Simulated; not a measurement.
Single-point calculation, with input and output: Al₁₂ZnGa₁₁N₂₄ (part 1 of 2)

The run: single-point calculation of Al₁₂ZnGa₁₁N₂₄ (defect cell, 48 atoms in the cell). Method and program: DFT PBE, scalar-relativistic, plane waves, PAW, spin-polarised.

The structure derives from a Materials Project entry.

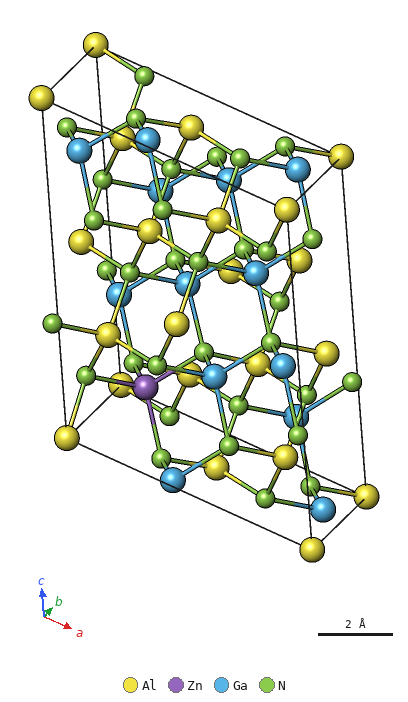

The structure as given in the input (ball-and-stick view of the cell of the calculation, seen slightly off an axis). An atom can appear more than once, as a periodic image.

**Input**
```yaml
crystal:
  lattice:
    - [-4.717924, 2.723895, 5.096894]
    - [4.717924, -2.723895, 5.096894]
    - [4.717924, 8.171684, -5.096893]
  atoms:
    - { symbol: Al, position: [0.4997669642, 0.499820401, 0.0002660655] }
    - { symbol: Al, position: [1.0000220572, 1.0006632054, 0.0010694387] }
    - { symbol: Al, position: [0.8340360726, 0.3322320121, 0.1668375085] }
    - { symbol: Al, position: [0.3336355425, 0.8335797008, 0.1668446536] }
    - { symbol: Al, position: [0.1658421843, 0.1665937027, 0.3325987084] }
    - { symbol: Al, position: [0.666277813, 0.666265044, 0.3333028276] }
    - { symbol: Al, position: [0.49961378, 0.9999804869, 0.5002448478] }
    - { symbol: Al, position: [0.9997272682, 0.4997772605, 0.4997704916] }
    - { symbol: Al, position: [0.8327026737, 0.8331451297, 0.6666998669] }
    - { symbol: Al, position: [0.3327646513, 0.3332675259, 0.6669136757] }
    - { symbol: Al, position: [0.1662305462, 0.666658769, 0.8334457705] }
    - { symbol: Al, position: [0.6667314244, 0.1668085735, 0.8339564044] }
    - { symbol: Zn, position: [0.2465779436, 0.4125949369, 0.1668489735] }
    - { symbol: Ga, position: [0.7495314954, 0.9158733638, 0.1667742242] }
    - { symbol: Ga, position: [0.5804970895, 0.249253052, 0.3334726894] }
    - { symbol: Ga, position: [0.0820848486, 0.7469747695, 0.3328028405] }
    - { symbol: Ga, position: [0.9143240293, 0.0811116874, 0.5002648405] }
    - { symbol: Ga, position: [0.4146218662, 0.5807498606, 0.4992081977] }
    - { symbol: Ga, position: [0.2480396006, 0.9149582582, 0.6669532986] }
    - { symbol: Ga, position: [0.7479401124, 0.4148665933, 0.6667957996] }
    - { symbol: Ga, position: [0.5809641775, 0.7477691262, 0.8333536318] }
    - { symbol: Ga, position: [0.0822160084, 0.2483115408, 0.8344654381] }
    - { symbol: Ga, position: [0.9160879961, 0.5809422701, 0.0008908857] }
    - { symbol: Ga, position: [0.4138690985, 0.0827165239, 0.0002875368] }
    - { symbol: "N", position: [0.0484849736, 0.2152959099, 0.1667432903] }
    - { symbol: "N", position: [0.5568957655, 0.7235768918, 0.1668148507] }
    - { symbol: "N", position: [0.389499477, 0.056352974, 0.334107643] }
    - { symbol: "N", position: [0.8895351737, 0.5558585014, 0.3333954276] }
    - { symbol: "N", position: [0.722171272, 0.8897717312, 0.5004515308] }
    - { symbol: "N", position: [0.2222969448, 0.3890361098, 0.5003325374] }
    - { symbol: "N", position: [0.0552980029, 0.7223730897, 0.6666015219] }
    - { symbol: "N", position: [0.5555906838, 0.2226450135, 0.667122236] }
    - { symbol: "N", position: [0.3886274886, 0.5561825709, 0.8331873324] }
    - { symbol: "N", position: [0.8887442364, 0.0555126984, 0.8333137227] }
    - { symbol: "N", position: [0.7229889966, 0.3892859412, 0.0003128647] }
    - { symbol: "N", position: [0.2222614079, 0.8891113505, -0.0004605475] }
    - { symbol: "N", position: [0.315763943, 0.3120917846, -0.0043161245] }
    - { symbol: "N", position: [0.8128257529, 0.8126709385, -0.0009228977] }
    - { symbol: "N", position: [0.6455929074, 0.1473657003, 0.1668591041] }
    - { symbol: "N", position: [0.1452684707, 0.6540950415, 0.16683856] }
    - { symbol: "N", position: [0.980641034, 0.9804862495, 0.3345787614] }
    - { symbol: "N", position: [0.4868610112, 0.4831875764, 0.3379110242] }
    - { symbol: "N", position: [0.3140515701, 0.8139751778, 0.5004233992] }
    - { symbol: "N", position: [0.8144231563, 0.3137849555, 0.5003552178] }
    - { symbol: "N", position: [0.6472839196, 0.6473920687, 0.6671907918] }
    - { symbol: "N", position: [0.1468671998, 0.1469727178, 0.6663838995] }
    - { symbol: "N", position: [0.980486417, 0.4804623196, 0.8332724686] }
    - { symbol: "N", position: [0.4808931202, 0.9802303809, 0.8333339829] }
magnetization:
  spin_polarized: true
basis:
  ecutwfc: 420
  fft_grid_basis: typed
kpoints:
  mp_grid: { grid: [2, 2, 2] }
hamiltonian:
  xc: pbe
  pseudopotentials: { kind: paw }
scf:
  occupations: { method: gaussian, width: 0.05 }
  n_extra_bands: 18
output:
  forces: true
  stress: false
  eigenvalues: true
  bader: false
  write_density: false
  volumetric_format: npy
  populations: true
  band_densities:
    - { e_range: [-0.25, 0.25] }
    - { e_range: [-1.2, 0.0] }
    - { e_range: [0.0, 1.2] }
  dos:
    e_range: [-30, 8]
    de: 0.02
    method: { smearing: { sigma: 0.03, scheme: gaussian } }
    projected: { site_lists: { Al: [Al], Ga: [Ga], "N": ["N"], Zn: [Zn] } }
checkpoint:
  read: start.run
  write: ck
  compress: false
  write_wavefunctions: false
  write_every: 100000
```

Command:
```bash
dft run input.yaml --threads 4 --pin off --max-ram 10240MiB --backend cpu --events-out ev --progress --plain --runs-dir out
```

**Log**
```
Warning: checkpoint.read: spin seed differs: saved d24448c924ab…, current 083a080d8c0e…; the loaded state replaces the seed-built initial guess (but the starting_ns of a DFT+U solve that opens without the state's occupation matrices), so the run may converge into the producing seed's basin, or, where the symmetry group that follows from this deck's starting moments and starting_ns does not hold the saved magnetisation, lose that magnetisation at its first build. Where atoms have moved since the state was saved, this difference can also decide whether moments are moved with them. A self-consistent run of this deck without the state starts from its starting moments and, under a DFT+U term, its starting_ns
scf.n_extra_bands = 18 over 156 filled bands (N_el = 311.0): the run solves 174 bands
Engine: dft, x86_64-unknown-linux-gnu
Pseudopotentials: kind: paw
Pseudopotential: Al, paw, valence charge 3, recommended cutoff 420 eV (normal), Al.paw
Pseudopotential: Zn, paw, valence charge 12, recommended cutoff 420 eV (normal), Zn.paw
Pseudopotential: Ga, paw, valence charge 13, recommended cutoff 420 eV (normal), Ga.paw
Pseudopotential: N, paw, valence charge 5, recommended cutoff 420 eV (normal), N.paw
Functional definition: PBE
  parameter kappa = 0.804
  parameter beta = 0.06672455060314922
  exchange = pbe_x(kappa = kappa, mu = beta*pi^2/3)
  correlation = pbe_c(beta = beta)
Crystal: 48 atoms, lattice volume = 524.007 Å³
Basis set: ecut = 420 eV, 10241 PW (Γ), exchange–correlation on 100×100×144 points (8 copies of the dense FFT grid, shifted against one another)
Bands: 174, of which v1, the nominal top of the filled ones, is band 156 counted from 1 (155 counted from 0)
Symmetry: 1 space group operations
Space group: P1 (ITA 1), of the structure as read, at distance tolerance 8.1e-5 Å
k-points: 8
Non-local potential: Al, projectors of the file, l = 0: 2, l = 1: 2, l = 2: 1
Non-local potential: Zn, projectors of the file, l = 0: 2, l = 1: 2, l = 2: 3, l = 3: 1
Non-local potential: Ga, projectors of the file, l = 0: 2, l = 1: 2, l = 2: 3, l = 3: 1
Non-local potential: N, projectors of the file, l = 0: 2, l = 1: 2, l = 2: 1
PAW form: soft (Blöchl's): semilocal exchange-correlation on the pseudo side does not see the compensation charge
PAW one-centre angular grid: Al, 110 points (default); XC on 64 Gauss nodes
PAW one-centre angular grid: Zn, 590 points (default); XC on 64 Gauss nodes
PAW one-centre angular grid: Ga, 590 points (default); XC on 64 Gauss nodes
PAW one-centre angular grid: N, 110 points (default); XC on 64 Gauss nodes
Initial density: read from a saved state, or passed on in memory by an earlier SCF of this step, an earlier step, the calling program or the single point that the run made first
Stability of the state it starts from, as read at its close in the collinear treatment: not read negative (Ritz values of 1 − χ₀K, real part plus size of imaginary part, from 0.20 to 0.22, by its mixing steps under no symmetry); its run was given moments
Initial wavefunctions: pseudopotential atomic-orbital guess
Functional: x = pbe(κ = 0.804, μ = 0.2195149727645171), c = pbe(β = 0.06672455060314922)
iter 1 solved again at ethr=5.69e-8 eV; its pass at ethr=3.10e-3 eV (dr2=1.77e-4 eV) is discarded
SCF iter   1: F=—  HF=-60638.879989 eV  |F-HF|=—  |Δ(HF+E_count)|=         —  Δρ=6.31e-7 (↑6.31e-7 ↓4.05e-7)  dr2=6.20e-9  dr2_m=1.93e-10  M=0.000 μB ∫|m|=0.000 μB  β_m=0.30  ethr=5.69e-8  ⟨swp⟩=3.9  Hψ=20088  notcnv=0
eigensolver tolerance schedule: the retry pair's looser diagonalisation over-reported the residual by 28540.96 of it (diagonalisation noise at 1.10 of the residual, at the tolerance the schedule requests for it); recorded, not acted on — ethr = c·dr2/N_el stays at c = 1.0e-1
preconditioner: auto → Kerker (q_TF=auto, 2.501 Å⁻¹)  [metal: Δε(μ)=0.047 eV  Ē_g=13.729 eV  σ=0.050 eV  W_gap=0.45  n_scr=134 (ndim 8)  ℏωp=28.6 eV  f_vac=0.000  D(μ)=10.60/eV (n_scr^D=68)]
spin=Collinear: Kerker preconditioning applied to the charge; magnetization (m = ρ↑ − ρ↓) channel mixes plain (no charge-response kernel on spin).
SCF iter   2: F=—  HF=-60638.880410 eV  |F-HF|=—  |Δ(HF+E_count)|=   4.21e-4  Δρ=2.88e-7 (↑2.88e-7 ↓1.72e-7)  dr2=8.98e-10  dr2_m=1.38e-10  M=0.000 μB ∫|m|=0.000 μB  β_m=0.37  ethr=1.99e-12  ⟨swp⟩=7.1  Hψ=10330  notcnv=0
SCF iter   3: F=-60638.880410 eV  HF=-60638.880410 eV  |F-HF|=4.37e-11  |Δ(HF+E_count)|=  1.46e-11  Δρ=1.41e-7 (↑1.32e-7 ↓1.41e-7)  dr2=9.00e-11  dr2_m=7.94e-11  M=0.000 μB ∫|m|=0.000 μB  ethr=1.00e-12  ⟨swp⟩=1.0  Hψ=5669  notcnv=0
SCF 1 converged in 3 iterations: F = -60638.880410 eV  dr2 = 9.00e-11
  greatest PAW one-centre occupation: 0.995 electrons in one spin orbital (limit 2), on the Ga atom at site 14 (counted from 0), in its partial waves of l = 2
SCF converged after 3 iterations
Magnetization: 0.0000 μB (155.5000 up, 155.5000 down)
Absolute magnetization: 0.0001 μB (∫|ρ↑−ρ↓|, with the PAW one-centre terms)
Spin contamination: 0.0000 ħ² per cell (⟨S²⟩ above its minimum at these occupations)
Per-site moments (μB) at R_I (Å): [(-2.594173599859323e-8, 0.7721716534804857), (5.917564078070593e-8, 0.7728048299539851), (5.446219259440516e-8, 0.772451234334435), (1.6297719859547473e-8, 0.7736415121319999), (5.813561789265022e-8, 0.7731517507525786), (-2.2688850594782956e-8, 0.7720736810686698), (2.5428769624391394e-8, 0.78158544843591), (1.9865845209984885e-8, 0.7818733330729806), (1.3286741730487954e-8, 0.7814120029243333), (1.308602886217137e-8, 0.7814119973358921), (2.5580482534501986e-8, 0.7816300428829224), (1.8935750313034695e-8, 0.7816909567934494), (2.186311114880462e-6, 0.8216700808898085), (6.706617979278381e-8, 0.7988904949941557), (9.01992394628143e-8, 0.789787107665202), (1.2805669630424283e-7, 0.7889035385565857), (9.830288699890275e-8, 0.7955693895340756), (1.1143188314526896e-7, 0.7883418525585765), (5.6793992402041485e-8, 0.7980944059592776), (5.739764409514115e-8, 0.798127605640522), (9.857142860000904e-8, 0.7954595866898655), (1.0804326260210844e-7, 0.7881647328229592), (1.233594619266208e-7, 0.78890475900849), (9.125629377583735e-8, 0.7896229412933224), (-1.018995313378111e-6, 0.772451234334435), (-1.3082542007469303e-7, 0.7858765024974866), (-5.664252983886058e-7, 0.7835666177154802), (-4.2183375704797095e-7, 0.7840190691635172), (-2.2946855175502885e-7, 0.7840857599763488), (-1.778768279771479e-7, 0.7844007297357158), (-1.204417952833937e-7, 0.7852348753622924), (-1.2043654074058077e-7, 0.785455441345801), (-2.2222709218567032e-7, 0.7843385593296486), (-1.7646400195088018e-7, 0.7845473772761803), (-4.136270093613375e-7, 0.7839743080364359), (-5.648264781034909e-7, 0.7833534433244804), (6.848819216263512e-6, 0.7721716534804857), (2.986205207310097e-7, 0.7846737903391692), (3.198631286691639e-7, 0.7849580826688273), (2.6734493816952493e-6, 0.7736415121319999), (3.801568762467929e-7, 0.7848682257812339), (6.439293610206261e-6, 0.7720736810686698), (8.557134312681025e-7, 0.78158544843591), (1.2204255355175085e-6, 0.7818733330729806), (1.7029988753914792e-6, 0.7814120029243333), (1.7467683124065813e-6, 0.7814119973358921), (8.248153873305416e-7, 0.7816300428829224), (1.3381794929246316e-6, 0.7816909567934494)]
Free energy (F): -60638.880410 eV
Harris-Foulkes:  -60638.880410 eV  (|F-HF|=4.37e-11)
Internal energy: -60638.867165 eV  (E = F + TS)
E sigma→0 (E₀):  -60638.873787 eV
Entropy (-TS):   -0.013245 eV (-0.276 meV/atom)
Fermi energy:    8.495725 eV
--- Per-component energies (eV) ---
  E_band       = 84.006081
  E_kinetic    = 4894.127928
  E_local      = -30478.840345  (includes V_loc(G=0)·N_el)
  E_nonlocal   = 6543.533107
  E_hartree    = 13763.663917
  E_xc         = -2837.125041
  E_vxc        = -2900.959424  (∫ρ·V_xc dr)
  E_paw        = -32418.149612  (= ΣΔE_a)
  E_vpaw       = -5501.184218  (= ΣTr[D̂ρ^β])
  E_aug_tail   = 0.001470  (compensation charges beyond the density's cutoff)
  E_ewald      = -20106.078589
  E_smearing   = -0.013245  (= −TS)
  E_closure    = -0.000000  (closes the sum)
  Σ components = -60638.880410   (vs F -60638.880410, Δ=0.00e0)
--- Forces (eV/Å), atoms counted from 1 ---
  atom   1  Al    -0.00283332     0.00998702    -0.00007660
  atom   2  Al    -0.00474548    -0.01399873    -0.01420075
  atom   3  Al     0.00256713     0.00084463    -0.01884189
  atom   4  Al     0.00063707    -0.00442466     0.00504906
  atom   5  Al    -0.00037019     0.00225004    -0.02672232
  atom   6  Al    -0.00169136     0.00227904     0.00448401
  atom   7  Al     0.01008575    -0.00872496    -0.00621774
  atom   8  Al    -0.00519588    -0.00223883    -0.01126547
  atom   9  Al     0.01118207     0.00853362    -0.00952463
  atom  10  Al    -0.00522698    -0.00447328    -0.00668234
  atom  11  Al     0.00274265     0.00221161    -0.01078396
  atom  12  Al    -0.00601654     0.00197823    -0.00036540
  atom  13  Zn    -0.01152987     0.00136114    -0.01107957
  atom  14  Ga     0.01077313     0.00714763     0.00139891
  atom  15  Ga    -0.00772022    -0.00479531    -0.00063421
  atom  16  Ga     0.00593546     0.01168371    -0.00580012
  atom  17  Ga     0.00087624    -0.00018377     0.01204009
  atom  18  Ga    -0.00168470     0.00011592    -0.00606327
  atom  19  Ga    -0.00857545    -0.00442800     0.01037308
  atom  20  Ga    -0.00750119     0.00310561     0.01409332
  atom  21  Ga    -0.00567774    -0.00016819    -0.00090363
  atom  22  Ga     0.00170664    -0.00920607    -0.00176535
  atom  23  Ga    -0.00971661    -0.01140229    -0.00083722
  atom  24  Ga    -0.00692821     0.00662057     0.00001209
  atom  25  N      0.01129954     0.00819961     0.01784080
  atom  26  N     -0.00059307    -0.00083161    -0.00415205
  atom  27  N     -0.00042137     0.00519820     0.00617374
  atom  28  N      0.00208213    -0.00188146     0.00206094
  atom  29  N     -0.00912715     0.00642313     0.00474534
  atom  30  N      0.00613710     0.00878697     0.00438942
  atom  31  N     -0.00482670    -0.00095753     0.00156566
  atom  32  N     -0.00245839    -0.00182672    -0.00858818
  atom  33  N     -0.00564123    -0.00577534     0.00274554
  atom  34  N     -0.00904448    -0.00563506    -0.00113306
  atom  35  N      0.00593393    -0.00705105    -0.00050891
  atom  36  N     -0.00020240     0.00557658    -0.00038046
  atom  37  N      0.00710727     0.00406511     0.00676748
  atom  38  N     -0.00192251    -0.00497597     0.00666219
  atom  39  N     -0.00140524    -0.00055484     0.00749870
  atom  40  N     -0.00097107     0.00003154     0.01078863
  atom  41  N      0.00651820    -0.00544135     0.00225224
  atom  42  N      0.00082131    -0.00091101     0.00236842
  atom  43  N      0.01386206    -0.00014328     0.00553886
  atom  44  N      0.00418529     0.00917737     0.00336019
  atom  45  N      0.00688484     0.00691175     0.00446661
  atom  46  N      0.00500223    -0.00147421     0.00190310
```

The run behind this (48 atoms in its input, 3 SCF iterations) took 26 s (wall time) on 4 threads of Intel Xeon Platinum 8488C (Sapphire Rapids), with a peak memory of 2.9 GiB. The host was shared with other jobs. The program was a development build.
